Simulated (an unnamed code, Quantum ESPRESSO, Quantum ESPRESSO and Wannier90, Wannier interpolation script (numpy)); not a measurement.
# Berry curvature and Hall response of Co

Wanted: a Wannier model of Co with spin–orbit coupling, checked against the run, and its Hall response.

Method: PBEsol, plane waves, spinors with spin–orbit coupling; Wannier interpolation, in Quantum ESPRESSO and Wannier90.

**What experiment says.** Anomalous Hall conductivity: 480 S/cm (counted along the magnetisation); hexagonal cobalt, as quoted in X. Wang, D. Vanderbilt, J. R. Yates and I. Souza, arXiv:0708.0858 (2007), Table II.

## Step 1: Set-up

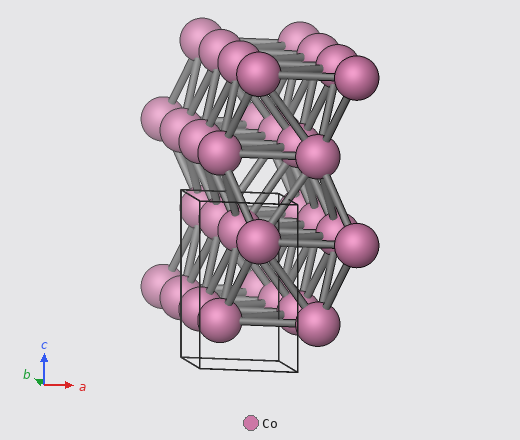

Start, viewed slightly off an axis; cobalt pink. 2×4×2 cells are drawn.

Coordinates:

```cif
data_structure
_symmetry_space_group_name_H-M 'P 1'
_symmetry_Int_Tables_number 1
_cell_length_a 2.5074
_cell_length_b 2.5074
_cell_length_c 4.0699
_cell_angle_alpha 90.000
_cell_angle_beta 90.000
_cell_angle_gamma 120.000
_cell_volume 22.16
loop_
_atom_site_label
_atom_site_type_symbol
_atom_site_fract_x
_atom_site_fract_y
_atom_site_fract_z
_atom_site_occupancy
Co1 Co 0.33333 0.66667 0.25000 1
Co2 Co 0.66667 0.33333 0.75000 1
```

The cell is taken from the Crystallography Open Database. 

## Step 2: Self-consistent run

Without spin–orbit coupling the anomalous Hall conductivity of a collinear magnet vanishes, so the run uses two-component states. It also sets the energy scale for the windows of the Wannier step. With the coupling on, the direction of the moments lowers the symmetry and decides which components may be finite.

Starting order: parallel moments, majority spin along (0.00, 0.00, 1.00).

Contents of scf.in:

```
&control
  calculation = 'scf', prefix = 'w', outdir = './tmp', pseudo_dir = './pseudo'
/
&system
  ibrav = 0, nat = 2, ntyp = 1
  ecutwfc = 82
  occupations = 'smearing', smearing = 'fd', degauss = 0.003675
  nbnd = 55
  noncolin = .true., lspinorb = .true.
  starting_magnetization(1) = 0.159, angle1(1) = 0.0000, angle2(1) = 0.0000
/
&electrons
  conv_thr = 1e-09, mixing_beta = 0.4, mixing_mode = 'plain', electron_maxstep = 100
/
CELL_PARAMETERS angstrom
 2.50740000 0.00000000 0.00000000
 -1.25370000 2.17147210 0.00000000
 0.00000000 0.00000000 4.06990000
ATOMIC_SPECIES
 Co 1.0 Co.upf
ATOMIC_POSITIONS crystal
 Co 0.33333333 0.66666667 0.25000000
 Co 0.66666667 0.33333333 0.75000000
K_POINTS automatic
 10 10 5 0 0 0
```

The run is started by

```
OMP_NUM_THREADS=1 mpirun -n 4 pw.x -nk 4 -in scf.in > scf.out
```

Log:

```text
[excerpt: banner, timings and solver notes left out]
Program PWSCF v.7.5 starts
     bravais-lattice index     =            0
     lattice parameter (alat)  =       4.7383  a.u.
     unit-cell volume          =     149.5403 (a.u.)^3
     number of atoms/cell      =            2
     number of atomic types    =            1
     number of electrons       =        34.00
     number of Kohn-Sham states=           55
     kinetic-energy cutoff     =      82.0000  Ry
     charge density cutoff     =     328.0000  Ry
     scf convergence threshold =      1.0E-09
     mixing beta               =       0.4000
     number of iterations used =            8  plain     mixing
     Exchange-correlation= PBESOL
                           (   1   4  10   8   0   0   0)
     Noncollinear calculation with spin-orbit
     celldm(1)=   4.738299  celldm(2)=   0.000000  celldm(3)=   0.000000
     celldm(4)=   0.000000  celldm(5)=   0.000000  celldm(6)=   0.000000
     crystal axes: (cart. coord. in units of alat)
               a(1) = (   1.000000   0.000000   0.000000 )
               a(2) = (  -0.500000   0.866025   0.000000 )
               a(3) = (   0.000000   0.000000   1.623155 )
     reciprocal axes: (cart. coord. in units 2 pi/alat)
               b(1) = (  1.000000  0.577350 -0.000000 )
               b(2) = (  0.000000  1.154701  0.000000 )
               b(3) = (  0.000000 -0.000000  0.616084 )
     PseudoPot. # 1 for Co read from file:
     ./pseudo/Co.upf
     Pseudo is Norm-conserving + core correction, Zval = 17.0
     Generated using ONCVPSP code by D. R. Hamann
     atomic species   valence    mass     pseudopotential
     Co               17.00     1.00000     Co( 1.00)
     24 Sym. Ops., with inversion, found (12 have fractional translation)
   Cartesian axes
     site n.     atom                  positions (alat units)
         1        Co     tau(   1) = (  -0.0000000   0.5773503   0.4057889  )
         2        Co     tau(   2) = (   0.5000000   0.2886751   1.2173666  )
     number of k points=    42  Fermi-Dirac smearing, width (Ry)=  0.0037
                       cart. coord. in units 2pi/alat
        k(    1) = (   0.0000000   0.0000000   0.0000000), wk =   0.0020000
        k(    2) = (   0.0000000   0.0000000   0.1232168), wk =   0.0040000
        k(    3) = (   0.0000000   0.0000000   0.2464336), wk =   0.0040000
        k(    4) = (   0.0000000   0.1154701   0.0000000), wk =   0.0120000
        k(    5) = (   0.0000000   0.1154701   0.1232168), wk =   0.0240000
        k(    6) = (   0.0000000   0.1154701   0.2464336), wk =   0.0240000
        k(    7) = (   0.0000000   0.2309401   0.0000000), wk =   0.0120000
[... cut ...]
    15.8547  15.9013  16.5073  17.1500  17.3250  17.4141  17.6463  17.7093
    18.1941  19.2805  19.6212  19.6350  21.5238  22.5775  24.4381  24.4735
    25.1149  25.1706  29.7592  29.9711  30.2845  30.3705  32.5466  32.9931
    33.6033  33.9631  34.0370  34.4260  34.8841  35.2211  50.5247
          k = 0.3000 0.5196 0.1232 (  1873 PWs)   bands (ev):
   -77.0790 -77.0736 -75.2945 -75.2888 -41.4938 -41.4880 -41.0230 -40.9985
   -39.9931 -39.9883 -38.8972 -38.8880 -38.4272 -38.3941 -38.1125 -38.1037
    14.2968  14.5187  14.7713  14.8253  15.5863  15.6255  15.6412  15.6750
    15.9501  16.0577  16.4849  17.1215  17.1627  17.3314  17.4700  17.7608
    18.1798  19.2468  19.3684  19.6992  21.8154  22.8377  24.3702  24.8282
    25.0007  25.5479  27.7250  28.3310  29.9203  30.3926  30.6465  31.1432
    34.3954  34.7295  36.9156  37.2013  37.4002  37.7002  48.2206
          k = 0.3000 0.5196 0.2464 (  1878 PWs)   bands (ev):
   -77.0774 -77.0753 -75.2928 -75.2906 -41.4973 -41.4890 -41.0175 -41.0040
   -39.9916 -39.9882 -38.8982 -38.8891 -38.4319 -38.3979 -38.1129 -38.0906
    14.4113  14.4993  14.9190  15.0136  15.4895  15.6617  15.6841  15.6938
    16.1885  16.4049  16.5020  16.7809  16.8152  16.9915  17.6399  17.7814
    18.2435  18.6305  19.5572  19.7214  22.5563  23.4303  23.6276  24.3103
    25.8529  26.5610  26.8459  27.5371  28.2824  28.7170  28.8714  29.3014
    38.0588  38.2886  40.4934  40.7068  40.7966  41.0068  43.8465
     the Fermi energy is    18.5305 ev
!    total energy              =    -611.21970514 Ry
     estimated scf accuracy    <          9.5E-10 Ry
     smearing contrib. (-TS)   =      -0.00115089 Ry
     internal energy E=F+TS    =    -611.21855425 Ry
     The total energy is F=E-TS. E is the sum of the following terms:
     one-electron contribution =    -255.24912795 Ry
     hartree contribution      =     151.47450736 Ry
     xc contribution           =    -111.19257376 Ry
     ewald contribution        =    -396.25135990 Ry
     total magnetization       =    -0.00     0.00     3.35 Bohr mag/cell
     absolute magnetization    =     3.66 Bohr mag/cell
     convergence has been achieved in   9 iterations
     XML data file, charge density, pseudopotentials, collected wavefunctions
     Called by init_run:
     Called by electrons:
     Called by c_bands:
     Called by *egterg:
     Called by h_psi:
                                        0.00s GPU  (     396 calls)
     General routines
     Parallel routines
=------------------------------------------------------------------------------=
   JOB DONE.
=------------------------------------------------------------------------------=
=------------------------------------------------------------------------------=
   JOB DONE.
=------------------------------------------------------------------------------=
```

Wall time 33 s (4 MPI ranks of Arm Neoverse V2, shared host).

Read from the output:

```
Fermi energy           : 18.53 eV
magnetization          : 0, 0, 3.35 μB
absolute magnetization : 3.66 μB
```

Spin moment in the sphere by atom:

```tsv
atom	x (μB)	y (μB)	z (μB)	size
Co1	0.00	0.00	1.75	1.75
Co2	0.00	0.00	1.75	1.75
```

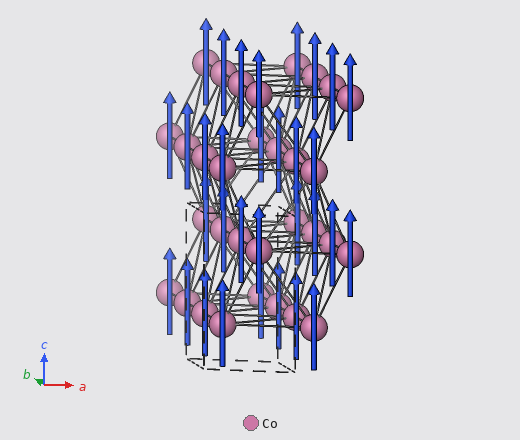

Spin moment in the sphere as arrows, the longest 1.75 μB. 2×4×2 cells are drawn.

The run ends ferromagnetic, in the typed pattern.

## Step 3: States along a path

A path that lies mostly off the mesh serves as the test of the interpolation.

Contents of bands.in:

```
&control
  calculation = 'bands', prefix = 'w', outdir = './tmp', pseudo_dir = './pseudo', verbosity = 'low'
/
&system
  ibrav = 0, nat = 2, ntyp = 1
  ecutwfc = 82
  occupations = 'smearing', smearing = 'fd', degauss = 0.003675
  nbnd = 55
  noncolin = .true., lspinorb = .true.
  starting_magnetization(1) = 0.159, angle1(1) = 0.0000, angle2(1) = 0.0000
/
&electrons
  conv_thr = 1e-09, mixing_beta = 0.4, mixing_mode = 'plain', electron_maxstep = 100, diago_full_acc = .true.
/
CELL_PARAMETERS angstrom
 2.50740000 0.00000000 0.00000000
 -1.25370000 2.17147210 0.00000000
 0.00000000 0.00000000 4.06990000
ATOMIC_SPECIES
 Co 1.0 Co.upf
ATOMIC_POSITIONS crystal
 Co 0.33333333 0.66666667 0.25000000
 Co 0.66666667 0.33333333 0.75000000
K_POINTS crystal_b
6
 0.00000000 0.00000000 0.00000000 10
 0.50000000 -0.00000000 0.00000000 10
 0.33333333 0.33333333 0.00000000 10
 0.00000000 0.00000000 0.00000000 10
 0.00000000 0.00000000 0.50000000 10
 0.50000000 -0.00000000 0.50000000 10
```

The run is started by

```
OMP_NUM_THREADS=1 mpirun -n 4 pw.x -nk 4 -in bands.in > bands.out
```

Log:

```text
[excerpt: banner, timings and solver notes left out]
[banner, memory and clock lines left out]
     bravais-lattice index     =            0
     lattice parameter (alat)  =       4.7383  a.u.
     unit-cell volume          =     149.5403 (a.u.)^3
     number of atoms/cell      =            2
     number of atomic types    =            1
     number of electrons       =        34.00
     number of Kohn-Sham states=           55
     kinetic-energy cutoff     =      82.0000  Ry
     charge density cutoff     =     328.0000  Ry
     Exchange-correlation= PBESOL
[...]
The potential is recalculated from file :
     ./tmp/w.save/charge-density
     Starting wfcs are   40 randomized atomic wfcs +   15 random wfcs
     Band Structure Calculation
MPI_ABORT was invoked on rank 3 in communicator MPI_COMM_WORLD
  Errorcode: 216
NOTE: invoking MPI_ABORT causes Open MPI to kill all MPI processes.
You may or may not see output from other processes, depending on
exactly when Open MPI kills them.
"abort". This may have caused other processes in the application to be
terminated by signals sent by prterun (as reported here).
"abort". This may have caused other processes in the application to be
terminated by signals sent by prterun (as reported here).
```

It took 9.2 s on 4 MPI ranks.

The run ended with an error.

## Step 4: States on the Wannier mesh

This interface needs every point of a uniform mesh, without symmetry, and many empty states for the outer window.

Contents of nscf.in:

```
&control
  calculation = 'nscf', prefix = 'w', outdir = './tmp', pseudo_dir = './pseudo', verbosity = 'low'
/
&system
  ibrav = 0, nat = 2, ntyp = 1
  ecutwfc = 82
  occupations = 'smearing', smearing = 'fd', degauss = 0.003675
  nbnd = 90
  noncolin = .true., lspinorb = .true.
  starting_magnetization(1) = 0.159, angle1(1) = 0.0000, angle2(1) = 0.0000
  nosym = .true., noinv = .true.
/
&electrons
  conv_thr = 1e-09, mixing_beta = 0.4, mixing_mode = 'plain', electron_maxstep = 100, diago_full_acc = .true.
/
CELL_PARAMETERS angstrom
 2.50740000 0.00000000 0.00000000
 -1.25370000 2.17147210 0.00000000
 0.00000000 0.00000000 4.06990000
ATOMIC_SPECIES
 Co 1.0 Co.upf
ATOMIC_POSITIONS crystal
 Co 0.33333333 0.66666667 0.25000000
 Co 0.66666667 0.33333333 0.75000000
K_POINTS crystal
144
 0.0000000000 0.0000000000 0.0000000000 0.00694444
 0.0000000000 0.0000000000 0.2500000000 0.00694444
 0.0000000000 0.0000000000 0.5000000000 0.00694444
 ... (the rest of the uniform mesh)
```

The run is started by

```
OMP_NUM_THREADS=1 mpirun -n 4 pw.x -nk 4 -in nscf.in > nscf.out
```

Log:

```text
[excerpt: banner, timings and solver notes left out]
[banner, memory and clock lines left out]
     bravais-lattice index     =            0
     lattice parameter (alat)  =       4.7383  a.u.
     unit-cell volume          =     149.5403 (a.u.)^3
     number of atoms/cell      =            2
     number of atomic types    =            1
     number of electrons       =        34.00
     number of Kohn-Sham states=           90
     kinetic-energy cutoff     =      82.0000  Ry
     charge density cutoff     =     328.0000  Ry
     Exchange-correlation= PBESOL
[...]
Error in routine cdiaghg (276):
     S matrix not positive definite
 %%%%%%%%%%%%%%%%%%%%%%%%%%%%%%%%%%%%%%%%%%%%%%%%%%%%%%%%%%%%%%%%%%%%%%%%%%%%%%
     stopping ...
MPI_ABORT was invoked on rank 0 in communicator MPI_COMM_WORLD
  Errorcode: 276
NOTE: invoking MPI_ABORT causes Open MPI to kill all MPI processes.
You may or may not see output from other processes, depending on
exactly when Open MPI kills them.
"abort". This may have caused other processes in the application to be
terminated by signals sent by prterun (as reported here).
"abort". This may have caused other processes in the application to be
terminated by signals sent by prterun (as reported here).
```

Run time: 13 s. Hardware: 4 MPI ranks.

The run ended with an error.

The Davidson solver's overlap matrix lost its positive definiteness, a known stop of this solver when many empty states are asked for; the log doesn't name the cause.

## Step 5: What came out

| Item | Value |
| --- | --- |
| Hall conductivities | none obtained |

**Reading.** No Hall value is taken from this chain: it ended before the sums over the zone.

[Logs and program files are shortened in this print: banners, set-up blocks, solver, clock and traceback lines can be left out without a mark of their own.]

[Logs are printed without paths, hosts, clocks, repeated set-up lines and the standing remarks that a program may print on its own settings, such as how far it seeks lower states.]

[Hosts, paths, dates, database ids (printed as entryN), source tags and the programs' standing remarks are cut or masked in the printed files.]

[Where a cell is said to come from a database of computed structures, the database is the Materials Project.]

[Lattice constants of own cells that a recipe calls measured were typed without a cited source.]
